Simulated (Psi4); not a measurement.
# C2H3N (acetonitrile), step by step

Wanted: a structure relaxation (SVWN-RPA/6-31G*), then vibrational wavenumbers (SVWN-RPA/6-31G*) of C2H3N (acetonitrile). 

The calculation is run with Psi4 1.11.

**Measured values to compare with.**

NIST CCCBDB quotes, for the gas: dipole moment 3.92 D.

The runs below are set against these values where they give the same quantity.

**1. The molecule**

C2H3N: 6 atoms, total charge 0, spin state singlet. As SMILES, `CC#N`. Geometry: relaxed at PBE0-D4/def2-TZVP. The run starts from this shape.

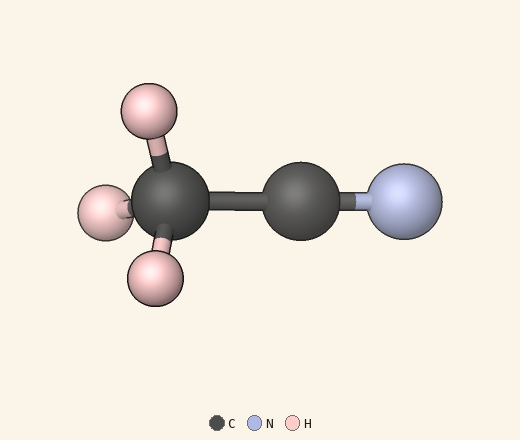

Viewed from a chosen angle; carbon dark grey, nitrogen light blue, hydrogen pink.

**2. A geometry optimisation at SVWN-RPA/6-31G(d) (density fitting, Cartesian functions) (run 1)**

Contents of c2h3n.dat:

```
memory 1.6 GB

molecule geom {
  0 1
  C     -0.280940     0.335300    -0.214270
  C      0.554920    -0.662210     0.423280
  N      1.217610    -1.453160     0.928690
  H      0.116120     0.582760    -1.199830
  H     -1.297020    -0.044950    -0.329220
  H     -0.310690     1.242250     0.391350
  units angstrom
  symmetry c1
}

set globals {
  basis 6-31G*
  reference rks
  geom_maxiter 60
}

e, wfn = opt('svwn', return_wfn=True)
print_variables()
```

Launch:

```console
$ psi4 -n 1 c2h3n.dat c2h3n.out
```

c2h3n.out:

```text
[...]
  Running in c1 symmetry.
[...]
  Nuclear repulsion =   58.755196754850189
[...]
  Multiplicity = 1
[...]
  Nalpha       = 11
  Nbeta        = 11
[...]
    Number of basis functions: 51
[...]
   @DF-RKS iter   1:  -131.70760255324103   -1.98181e-01   1.48971e-02 DIIS/ADIIS
[...]
   @DF-RKS iter   7:  -131.99649638548652   -1.13687e-12   1.12860e-09 DIIS
[...]
  @DF-RKS Final Energy:  -131.99649638548652
   => Energetics <=
    Nuclear Repulsion Energy =             58.3681194391754659
    One-Electron Energy =                -293.4302112797676614
    Two-Electron Energy =                 121.0374603638578037
    DFT Exchange-Correlation Energy =     -17.9718649087521243
    Empirical Dispersion Energy =           0.0000000000000000
    VV10 Nonlocal Energy =                  0.0000000000000000
    Total Energy =                       -131.9964963854865232
[...]
 Multipole Moments:
 ------------------------------------------------------------------------------------
     Multipole            Electronic (a.u.)      Nuclear  (a.u.)        Total (a.u.)
 ------------------------------------------------------------------------------------
 L = 1.  Multiply by 2.5417464519 to convert [e a0] to [Debye]
 Dipole X            :          1.8343508           -2.7140289           -0.8796781
 Dipole Y            :         -2.1891135            3.2389256            1.0498121
 Dipole Z            :          1.3991449           -2.0701105           -0.6709656
 Magnitude           :                                                    1.5251669
[...]
  -Total Gradient:
     Atom            X                  Y                   Z
    ------   -----------------  -----------------  -----------------
       1       -0.000043560748     0.000051095288    -0.000034447924
       2       -0.000016582411     0.000020747508    -0.000010759499
       3        0.000031064459    -0.000037874889     0.000023091787
       4        0.000006135891    -0.000010161762     0.000009862180
       5        0.000012049633    -0.000009024654     0.000006206804
       6        0.000008865200    -0.000012285715     0.000004162729
[...]
    Final optimized geometry and variables:
    Molecular point group: c1
    Full point group: C1
    Geometry (in Angstrom), charge = 0, multiplicity = 1:
    C           -0.739743091050     0.882814767882    -0.564232683374
    C            0.091254831646    -0.108893525131     0.069609914743
    N            0.763916991138    -0.911671959674     0.582666549439
    H           -0.346370726884     1.140063134909    -1.562172808048
    H           -1.770023263341     0.507686584535    -0.685092644438
    H           -0.776297651753     1.804392165122     0.040880894628
  Variable Map:
  ----------------------------------------------------------------------------
  "CURRENT ENERGY"              =>    -131.996496385487
  "CURRENT REFERENCE ENERGY"    =>    -131.996496385487
[...]
```

On the terminal:

```text
Optimizer: Optimization complete!
```

Run time: 6.3 s. Hardware: 1 thread of Intel Xeon 6975P-C (Granite Rapids), shared host; peak memory 0.29 GiB.

Step by step:

```
step  energy from the first frame kept (eV)  largest force (eV/Å)
   0                                 0.0000                2.3539
   1                                -0.0264                0.1857
   2                                -0.0267                0.0397
   3                                -0.0268                0.0039
```

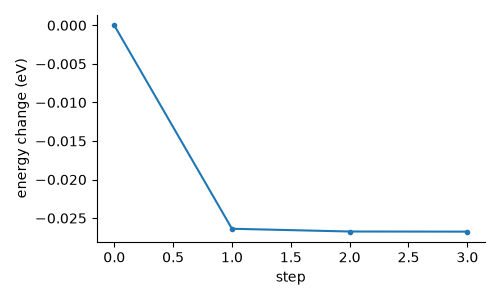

Energy along the run.

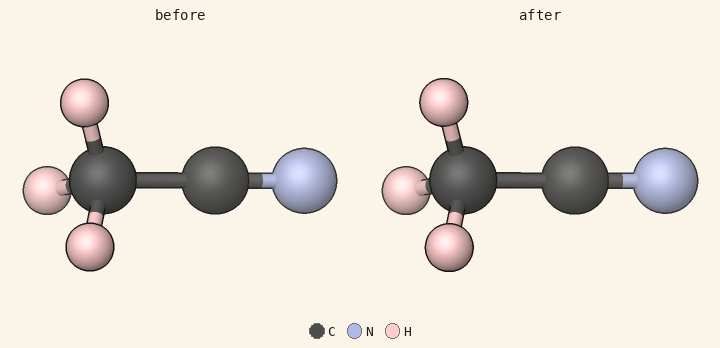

Before and after, at one scale.

After the run. Bond lengths: C1–C2 1.441 Å, C2–N3 1.166 Å, C1–H4 1.103 Å, C1–H5 1.103 Å, C1–H6 1.103 Å. Angles: C1–C2–N3 180.0°, C2–C1–H4 110.7°, C2–C1–H5 110.7°, C2–C1–H6 110.7°, H4–C1–H5 108.3°, H4–C1–H6 108.3°, H5–C1–H6 108.3°.

**3. The harmonic vibrations at SVWN-RPA/6-31G(d) (Cartesian functions) (run 2)**

Contents of job.dat:

```
memory 1.6 GB

molecule molecule1 {
  0 1
  C     -0.53036109     0.63293353    -0.40452989
  C      1.03999565    -1.24112299     0.79325789
  N      2.31114450    -2.75815354     1.76279511
  H      0.21300426     1.11906369    -2.29036507
  H     -2.47731001    -0.07595565    -0.63292219
  H     -0.59944002     2.37446355     0.73896795
  units au
}

set {
  basis 6-31G*
  reference rks
  t 298.15
  rotational_symmetry_number 3
  scf_type pk
}

result = frequency('svwn')
print_variables()
```

Launch:

```console
$ psi4 -i job.dat -o job.out -n 1
```

job.out, cut to the lines that bear on the results:

```text
[...]
  Running in c1 symmetry.
[...]
  Nuclear repulsion =   58.368119977496093
[...]
  Multiplicity = 1
[...]
  Nalpha       = 11
  Nbeta        = 11
[...]
    Number of basis functions: 51
[...]
   @RKS iter   1:  -131.71378720922070   -2.26687e-01   1.47187e-02 ADIIS/DIIS
[...]
  -Total Gradient:
     Atom            X                  Y                   Z
    ------   -----------------  -----------------  -----------------
       1       -0.000053107599     0.000062684073    -0.000040887779
       2       -0.000016156083     0.000020096242    -0.000011036690
       3        0.000036888103    -0.000044731809     0.000027506405
       4        0.000006207148    -0.000011462551     0.000012359168
       5        0.000014266386    -0.000008686679     0.000007491304
       6        0.000008790564    -0.000015318377     0.000003598629
[...]
   @RKS iter  11:  -131.99646857802603   -5.14433e-12   4.01338e-09 DIIS
[...]
    Orbital Energies [Eh]
    ---------------------
    Doubly Occupied:
[...]
  @RKS Final Energy:  -131.99646857802603
   => Energetics <=
    Nuclear Repulsion Energy =             58.3681199774960930
    One-Electron Energy =                -293.4301044068643023
    Two-Electron Energy =                 121.0373587821297292
    DFT Exchange-Correlation Energy =     -17.9718429307875347
    Empirical Dispersion Energy =           0.0000000000000000
    VV10 Nonlocal Energy =                  0.0000000000000000
    Total Energy =                       -131.9964685780260254
[...]
  ==> Harmonic Vibrational Analysis <==
[...]
  Freq [cm^-1]                 385.7324            385.7585            964.9865
[...]
  IR activ [km/mol]             0.1397              0.1398              0.5800
[...]
  Freq [cm^-1]                1020.0464           1020.0802           1368.5106
[...]
  IR activ [km/mol]             7.7683              7.7677             11.3540
[...]
  Freq [cm^-1]                1427.9440           1427.9618           2343.1987
[...]
  IR activ [km/mol]            14.6134             14.6160             11.3848
[...]
  Freq [cm^-1]                3002.1015           3086.1737           3086.1816
[...]
  IR activ [km/mol]             0.3555              0.0792              0.0791
[...]
  Total E_0, Enthalpy at 0 [K]                                                         -131.95200176 [Eh]
[...]
  Total H, Enthalpy at  298.15 [K]                                                     -131.94744586 [Eh]
[...]
```

On the terminal:

```text
Warning: used thermodynamics relations inappropriate for low-frequency modes: ['385.7324' '385.7585']
```

Run time: 20 s. Hardware: 1 thread of Intel Xeon 6975P-C (Granite Rapids), shared host; peak memory 0.3 GiB.

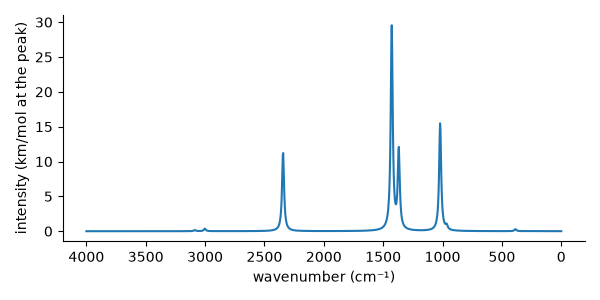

Harmonic infrared spectrum, unscaled, lines broadened by 10 cm⁻¹.

**4. Outcome**

| quantity | value |
| --- | --- |
| run 1, SVWN-RPA/6-31G*: total energy at the end | -131.99650 Eh |
| run 1, SVWN-RPA/6-31G*: dipole moment | 3.88 D |
| run 1, SVWN-RPA/6-31G*: HOMO energy | -8.34 eV |
| run 1, SVWN-RPA/6-31G*: LUMO energy | -0.62 eV |
| run 1, SVWN-RPA/6-31G*: HOMO–LUMO gap | 7.72 eV |
| run 2, SVWN-RPA/6-31G*: total energy | -131.99647 Eh |
| run 2, SVWN-RPA/6-31G*: lowest harmonic wavenumber | 386 cm⁻¹ |
| run 2, SVWN-RPA/6-31G*: highest harmonic wavenumber | 3086 cm⁻¹ |
| run 2, SVWN-RPA/6-31G*: zero-point energy | 116.7 kJ/mol |
| run 2, SVWN-RPA/6-31G*: ideal-gas entropy at 298.15 K (symmetry number 3 as used) | 58.0 cal/(mol K) |

In words: The optimisation (run 1, SVWN-RPA/6-31G*) took 4 steps and changed the energy by -0.027 eV. All 12 modes (run 2, SVWN-RPA/6-31G*) are real, so the shape is a minimum at this level. At SVWN-RPA/6-31G*: The measured dipole moment is 3.92 D (NIST CCCBDB); the computed value is 0.04 D (1.1 %) too low.
